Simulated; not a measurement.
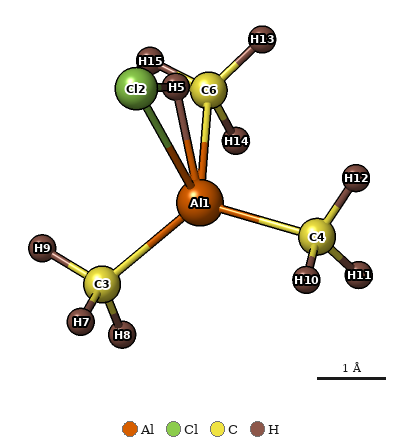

**Figure 1.** The input geometry (ball-and-stick view, seen at a tilt; atoms are numbered from 1 in the order of the input). Sticks mark near contacts. Bond lengths as drawn: Al–C 1.95 to 2.10 Å, Al–Cl 2.42 Å, Al–H 1.75 Å, Cl–H 1.55 Å and C–H 1.09 to 1.12 Å.

**C₃H₁₀AlCl: geometry relaxation (part 1 of 2)**

- system: C₃H₁₀AlCl
- method: RKS PBE0-D4/def2-TZVP

The geometry is a transition state displaced along its imaginary mode. The reaction was set up to form Al1–C6 and Cl2–H5 and to break Al1–Cl2 and H5–C6 (atoms counted from 1 in the order of the input); sticks are drawn by distance alone. Figures and captions count atoms from 1; the log counts them from 0 in places.

### The input
```yaml
crystal:
  periodic: [false, false, false]
  atoms:
    - {symbol: Al, position_ang: [0.086529, -0.250733, -0.133966]}
    - {symbol: Cl, position_ang: [2.041915, 0.592715, -1.285579]}
    - {symbol: C, position_ang: [0.713043, -1.443083, 1.272484]}
    - {symbol: C, position_ang: [-1.248442, -0.656192, -1.491119]}
    - {symbol: H, position_ang: [0.971687, 1.239748, -0.377334]}
    - {symbol: C, position_ang: [0.000900, 1.753010, 0.501828]}
    - {symbol: H, position_ang: [1.163805, -2.329286, 0.802098]}
    - {symbol: H, position_ang: [-0.092989, -1.797298, 1.927806]}
    - {symbol: H, position_ang: [1.487077, -0.982695, 1.902315]}
    - {symbol: H, position_ang: [-0.970066, -1.581886, -1.999043]}
    - {symbol: H, position_ang: [-2.245601, -0.809142, -1.077245]}
    - {symbol: H, position_ang: [-1.316578, 0.124248, -2.248647]}
    - {symbol: H, position_ang: [-0.383179, 2.554898, -0.136621]}
    - {symbol: H, position_ang: [-0.887770, 1.411136, 1.095538]}
    - {symbol: H, position_ang: [0.679670, 2.174558, 1.247285]}
basis:
  gaussian: {orbitals: def2-TZVP}
hamiltonian: {xc: pbe0, dispersion: d4}
relax: {f_tol: 0.005, max_steps: 200}
```

Run on 8 threads of AMD EPYC, 23 GiB of memory available, shared host.

Launch command:
```bash
dft run in.yaml --threads 8 --pin off --events-out ev --progress --plain --max-ram 19148MiB
```

### Log
```
Functional definition: PBE0
  name "PBE0"
  cite "Adamo & Barone, J. Chem. Phys. 110, 6158 (1999) doi:10.1063/1.478522"
  cite "Perdew, Burke & Ernzerhof, Phys. Rev. Lett. 77, 3865 (1996) doi:10.1103/PhysRevLett.77.3865"
  parent pbe
  parameter a = 0.25
  parameter kappa = 0.804
  parameter beta = 0.06672455060314922
  exchange = (1 - a)*pbe_x(kappa = kappa, mu = beta*pi^2/3) + a*exact_x
  correlation = pbe_c(beta = beta)
1527 factors; their error is unknown
mean field evaluation 1: about -22370.0169 eV, gradient 8.2e1 eV
mean field evaluation 2: about -22364.7262 eV, gradient 8.7e1 eV
mean field evaluation 4: about -22385.0458 eV, gradient 4.4e0 eV
mean field evaluation 8: about -22385.0882 eV, gradient 3.8e-2 eV
mean field evaluation 16: about -22385.1240 eV, gradient 1.3e-4 eV
mean field -22385.12395826 eV, -822.6381322841 hartree, gradient 2.9e-5 eV, S^2 0.000000; 0 other end points of the search recorded, 0 dependent functions left out
the calculation of the forces begins
reference -22385.12399403 eV, -822.6381335985 hartree; 29, 29 occupied and 198, 198 virtual orbitals, 1527 factors
relax step   1: F+E_penalty+E_count = -22385.39525413 eV  Δ(F+E_penalty+E_count) = +0.000e0 eV  max|allowed force component| = 1.288e0 eV/Å  Δτ_max = 0.0000 Å  (28 SCF iters, accepted)
these checks for a lower state are left out or cut short: starts, cluster_reference, orbital_swaps, neighbouring_geometries, increment
1527 factors; their error is unknown
mean field -22385.30903111 eV, -822.6449335857 hartree, gradient 2.1e-5 eV, S^2 0.000000; 0 other end points of the search recorded, 0 dependent functions left out
[... from here on the field's lines of each further geometry are left out, up to the last ...]
relax step   2: F+E_penalty+E_count = -22385.58105667 eV  Δ(F+E_penalty+E_count) = -1.858e-1 eV  max|allowed force component| = 1.354e0 eV/Å  Δτ_max = 0.1081 Å  (29 SCF iters, accepted)
relax step   3: F+E_penalty+E_count = -22386.18708989 eV  Δ(F+E_penalty+E_count) = -6.060e-1 eV  max|allowed force component| = 1.522e0 eV/Å  Δτ_max = 0.1943 Å  (34 SCF iters, accepted)
relax step   4: F+E_penalty+E_count = -22386.43365240 eV  Δ(F+E_penalty+E_count) = -2.466e-1 eV  max|allowed force component| = 2.648e0 eV/Å  Δτ_max = 0.1959 Å  (34 SCF iters, accepted)
relax step   5: F+E_penalty+E_count = -22386.84383016 eV  Δ(F+E_penalty+E_count) = -4.102e-1 eV  max|allowed force component| = 8.368e-1 eV/Å  Δτ_max = 0.1950 Å  (29 SCF iters, accepted)
relax step   6: F+E_penalty+E_count = -22387.04512976 eV  Δ(F+E_penalty+E_count) = -2.013e-1 eV  max|allowed force component| = 2.494e-1 eV/Å  Δτ_max = 0.2000 Å  (28 SCF iters, accepted)
relax step   7: F+E_penalty+E_count = -22387.07562124 eV  Δ(F+E_penalty+E_count) = -3.049e-2 eV  max|allowed force component| = 2.790e-1 eV/Å  Δτ_max = 0.2000 Å  (27 SCF iters, accepted)
relax step   8: F+E_penalty+E_count = -22387.10317753 eV  Δ(F+E_penalty+E_count) = -2.756e-2 eV  max|allowed force component| = 2.771e-1 eV/Å  Δτ_max = 0.1486 Å  (28 SCF iters, accepted)
relax step   9: F+E_penalty+E_count = -22387.10935214 eV  Δ(F+E_penalty+E_count) = -6.175e-3 eV  max|allowed force component| = 1.180e-1 eV/Å  Δτ_max = 0.0372 Å  (28 SCF iters, accepted)
relax step  10: F+E_penalty+E_count = -22387.11127235 eV  Δ(F+E_penalty+E_count) = -1.920e-3 eV  max|allowed force component| = 6.297e-2 eV/Å  Δτ_max = 0.0567 Å  (29 SCF iters, accepted)
relax step  11: F+E_penalty+E_count = -22387.11208080 eV  Δ(F+E_penalty+E_count) = -8.084e-4 eV  max|allowed force component| = 1.910e-2 eV/Å  Δτ_max = 0.0179 Å  (30 SCF iters, accepted)
relax step  12: F+E_penalty+E_count = -22387.11217815 eV  Δ(F+E_penalty+E_count) = -9.735e-5 eV  max|allowed force component| = 8.472e-3 eV/Å  Δτ_max = 0.0081 Å  (31 SCF iters, accepted)
relax step  13: F+E_penalty+E_count = -22387.11219244 eV  Δ(F+E_penalty+E_count) = -1.428e-5 eV  max|allowed force component| = 1.716e-3 eV/Å  Δτ_max = 0.0049 Å  (31 SCF iters, accepted)
relax step  14: F+E_penalty+E_count = -22387.11220343 eV  Δ(F+E_penalty+E_count) = -1.099e-5 eV  max|allowed force component| = 4.609e-3 eV/Å  Δτ_max = 0.0075 Å  (30 SCF iters, accepted)
relax step  15: F+E_penalty+E_count = -22387.11221196 eV  Δ(F+E_penalty+E_count) = -8.530e-6 eV  max|allowed force component| = 5.225e-3 eV/Å  Δτ_max = 0.0079 Å  (29 SCF iters, accepted)
relax step  16: F+E_penalty+E_count = -22387.11221875 eV  Δ(F+E_penalty+E_count) = -6.792e-6 eV  max|allowed force component| = 2.986e-3 eV/Å  Δτ_max = 0.0075 Å  (30 SCF iters, accepted)
the calculation of the forces begins
reference -22386.85936607 eV, -822.7019073446 hartree; 29, 29 occupied and 198, 198 virtual orbitals, 1527 factors
relax step  17: F+E_penalty+E_count = -22387.11222333 eV  Δ(F+E_penalty+E_count) = -4.583e-6 eV  max|allowed force component| = 2.487e-3 eV/Å  Δτ_max = 0.0057 Å  (29 SCF iters, accepted)
```

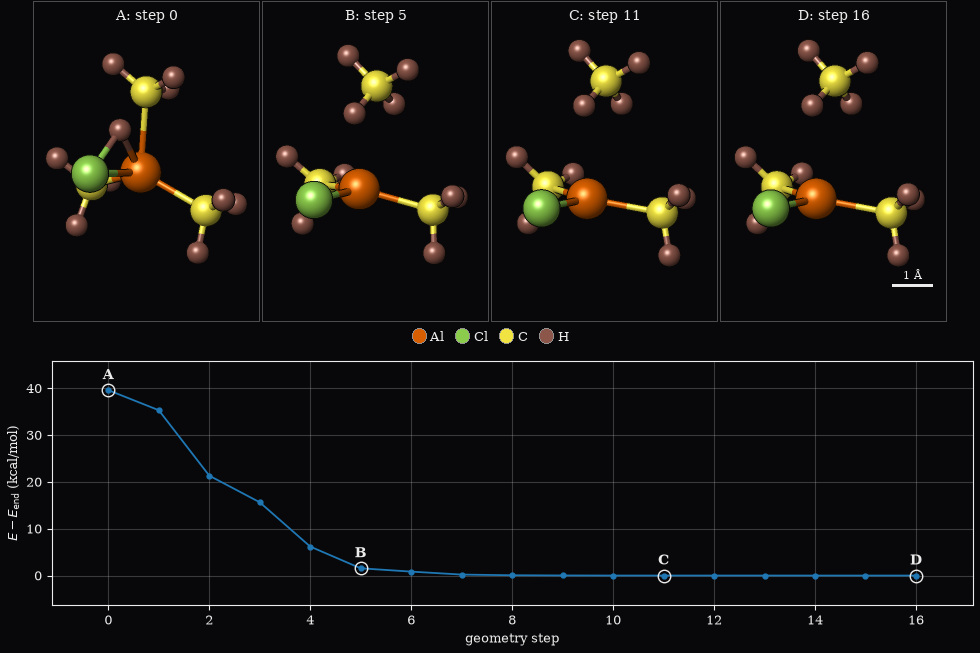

**Figure 2.** Frames of the relaxation (ball-and-stick view, seen at a tilt) above the curves, on which the letters mark them (the first geometry is step 0 here and step 1 in the log).

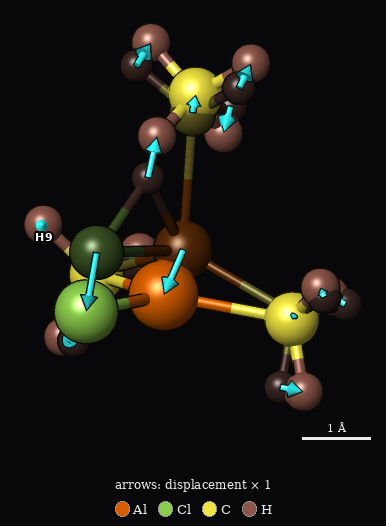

**Figure 3.** Start (faint) and end (solid) with the displacements as teal arrows, at true length (ball-and-stick view, seen at a tilt). The two geometries are laid on each other by the best rigid fit. The atom that moves furthest after the best rigid fit is Cl2 (0.90 Å). By element the largest moves are Cl 0.90 Å, Al 0.76 Å, H 0.64 Å, C 0.28 Å. Distances before and after: Cl2–H5 1.546 → 2.910 Å, Al1–C6 2.104 → 3.036 Å, Al1–H5 1.751 → 2.571 Å, H5–C6 1.407 → 1.094 Å. New bonds form: H5–C6 (1.41 → 1.09 Å). Bonds break: Al1–C6 (2.10 → 3.04 Å), Al1–H5 (1.75 → 2.57 Å), Cl2–H5 (1.55 → 2.91 Å). Among the angles that change: Cl2–Al1–C3 107.3° → 116.3°, H14–C6–H15 104.4° → 108.6°, H13–C6–H14 104.7° → 108.5°. Over 16 geometry steps the energy falls by 39.6 kcal/mol. Largest force component: 1.3 eV/Å at the start, 0.0025 eV/Å at the end. (Atoms are counted from 1 in the order of the input.)

```
1527 factors; their error is unknown
mean field -22386.85932929 eV, -822.7019059930 hartree, gradient 2.2e-5 eV, S^2 0.000000; 1 other end points of the search recorded, 0 dependent functions left out
the calculation of the forces begins
reference -22386.85936607 eV, -822.7019073446 hartree; 29, 29 occupied and 198, 198 virtual orbitals, 1527 factors
Total energy: -22387.11226011 eV, -822.7112010293 hartree
Atom 0 at     0.487723    -0.741791    -0.558102 Å, force     0.000257     0.000494     0.000186 eV/Å
Atom 1 at     2.226791    -0.198423    -1.646908 Å, force    -0.000674    -0.000258     0.000439 eV/Å
Atom 2 at     0.778486    -1.467153     1.221406 Å, force     0.000285    -0.000782    -0.000092 eV/Å
Atom 3 at    -1.189308    -0.697988    -1.539535 Å, force    -0.000807    -0.001305    -0.002374 eV/Å
Atom 4 at     0.779312     1.763015    -0.057025 Å, force    -0.001737    -0.000129     0.000485 eV/Å
Atom 5 at    -0.054609     2.009199     0.606916 Å, force    -0.000372    -0.000441     0.002487 eV/Å
Atom 6 at     1.183062    -2.482747     1.154020 Å, force    -0.000168     0.000553     0.000141 eV/Å
Atom 7 at    -0.142692    -1.519821     1.807836 Å, force     0.000172     0.000314    -0.000212 eV/Å
Atom 8 at     1.507979    -0.873723     1.779031 Å, force    -0.000049     0.000139    -0.000106 eV/Å
Atom 9 at    -1.234633    -1.532730    -2.247293 Å, force    -0.000325     0.001890     0.001634 eV/Å
Atom 10 at    -2.060886    -0.776443    -0.884149 Å, force     0.001405     0.000373    -0.000719 eV/Å
Atom 11 at    -1.282378     0.218998    -2.127662 Å, force     0.000020    -0.001253     0.001051 eV/Å
Atom 12 at    -0.646722     2.793711     0.138083 Å, force     0.001238    -0.000646     0.000722 eV/Å
Atom 13 at    -0.703238     1.150879     0.796763 Å, force     0.001242     0.000963    -0.001741 eV/Å
Atom 14 at     0.351114     2.355013     1.556421 Å, force    -0.000487     0.000089    -0.001902 eV/Å
Dipole moment:    -0.382035     0.067243     0.291672 e Å
```

### Trajectory as extended XYZ (Å, eV, eV/Å), 15 of the 17 frames kept, from step=1 to step=17
```
15
Properties=species:S:1:pos:R:3:forces:R:3 step=1 energy=-22385.39525
Al    0.0865   -0.2507   -0.1340    0.2558  -0.6262  -0.3069
Cl    2.0419    0.5927   -1.2856    0.3529  -0.7489  -0.4824
C     0.7130   -1.4431    1.2725    0.0915  -0.0074   0.0921
C    -1.2484   -0.6562   -1.4911    0.0600   0.0598   0.1191
H     0.9717    1.2397   -0.3773   -0.8294   1.2879   1.0520
C     0.0009    1.7530    0.5018   -0.2887   0.1655   0.1274
H     1.1638   -2.3293    0.8021   -0.0746   0.1135   0.0921
H    -0.0930   -1.7973    1.9278    0.0849   0.0407  -0.0647
H     1.4871   -0.9827    1.9023   -0.1513  -0.0785  -0.1066
H    -0.9701   -1.5819   -1.9990    0.0286  -0.0719  -0.0527
H    -2.2456   -0.8091   -1.0772   -0.1195  -0.0066   0.0662
H    -1.3166    0.1242   -2.2486   -0.0036   0.0770  -0.0686
H    -0.3832    2.5549   -0.1366    0.0796  -0.1015   0.0233
H    -0.8878    1.4111    1.0955    0.4759  -0.0420  -0.4003
H     0.6797    2.1746    1.2473    0.0379  -0.0614  -0.0900
15
Properties=species:S:1:pos:R:3:forces:R:3 step=2 energy=-22385.58106
Al    0.1264   -0.2705   -0.1641    0.5108  -0.3679  -0.4853
Cl    2.0421    0.5541   -1.3005    0.3560  -0.7200  -0.4502
C     0.7207   -1.4377    1.2753   -0.0203   0.0090   0.0559
C    -1.2482   -0.6459   -1.4894   -0.0228   0.0358   0.0913
H     0.9889    1.3081   -0.3492   -1.3543   0.7635   1.1944
C    -0.0006    1.7471    0.4926    0.3428   0.2724  -0.1686
H     1.1597   -2.3442    0.8401   -0.0336   0.0616   0.0364
H    -0.0970   -1.7582    1.9304    0.0299   0.0148  -0.0239
H     1.4904   -0.9737    1.9002   -0.0377  -0.0180  -0.0332
H    -0.9941   -1.5700   -2.0179   -0.0041  -0.0033  -0.0125
H    -2.2381   -0.7903   -1.0472   -0.0239  -0.0066   0.0098
H    -1.3271    0.1467   -2.2367    0.0035   0.0186  -0.0161
H    -0.3983    2.5494   -0.1328   -0.0037  -0.0318   0.0568
H    -0.8756    1.3231    1.0341    0.3308  -0.0380  -0.2562
H     0.6509    2.1620    1.2648   -0.0735   0.0099   0.0014
15
Properties=species:S:1:pos:R:3:forces:R:3 step=3 energy=-22386.18709
Al    0.2024   -0.3100   -0.2274    0.8935  -0.4624  -0.8427
Cl    2.0454    0.4380   -1.3413    0.1785  -0.7326  -0.3083
C     0.7305   -1.4340    1.2727   -0.2291   0.0870   0.1499
C    -1.2447   -0.6398   -1.4908   -0.1412   0.1080   0.1882
H     0.9147    1.4449   -0.2329   -1.5219  -0.1601   0.9309
C     0.0123    1.7621    0.4809    0.6625   0.9939  -0.0053
H     1.1601   -2.3624    0.8824    0.0111   0.0234  -0.0233
H    -0.1063   -1.7179    1.9226    0.0529   0.0210  -0.0484
H     1.4919   -0.9634    1.8989    0.0389   0.0049  -0.0017
H    -1.0240   -1.5605   -2.0417   -0.0054   0.0191   0.0155
H    -2.2227   -0.7715   -1.0123    0.0627  -0.0170  -0.0493
H    -1.3368    0.1638   -2.2265    0.0125  -0.0132   0.0019
H    -0.4139    2.5602   -0.1231   -0.2048   0.1332   0.1381
H    -0.8324    1.2199    0.9519    0.4773  -0.1491  -0.3571
H     0.6235    2.1707    1.2864   -0.2875   0.1441   0.2116
15
Properties=species:S:1:pos:R:3:forces:R:3 step=4 energy=-22386.43365
Al    0.2819   -0.3578   -0.2983    0.5041  -0.6102  -0.6046
Cl    2.0564    0.3057   -1.3894    0.1652  -0.4450  -0.2220
C     0.7368   -1.4335    1.2664   -0.2456   0.1529   0.1319
C    -1.2389   -0.6399   -1.4929   -0.0991   0.1575   0.2129
H     0.8048    1.5534   -0.1125    2.3763  -1.7509  -2.2347
C     0.0234    1.7945    0.4808   -2.6482   2.2611   2.6206
H     1.1623   -2.3764    0.9100    0.0450  -0.0194  -0.0212
H    -0.1143   -1.6923    1.9082    0.0393   0.0419  -0.0840
H     1.4915   -0.9571    1.8969    0.0504  -0.0030  -0.0133
H    -1.0454   -1.5578   -2.0582   -0.0248  -0.0053  -0.0072
H    -2.2058   -0.7608   -0.9885    0.1112  -0.0203  -0.0395
H    -1.3398    0.1696   -2.2218    0.0142  -0.0237   0.0019
H    -0.4324    2.5885   -0.1057   -0.3268   0.1835   0.2420
H    -0.7823    1.1642    0.8937    0.4951  -0.1389  -0.3499
H     0.6018    2.1997    1.3111   -0.4563   0.2199   0.3672
```

Timing: the PBE0-D4/def2-TZVP run behind this (15 atoms in its input) needed 38 s of wall time on 8 threads of AMD EPYC 7B13. The machine was shared with other jobs. The program was a development build.
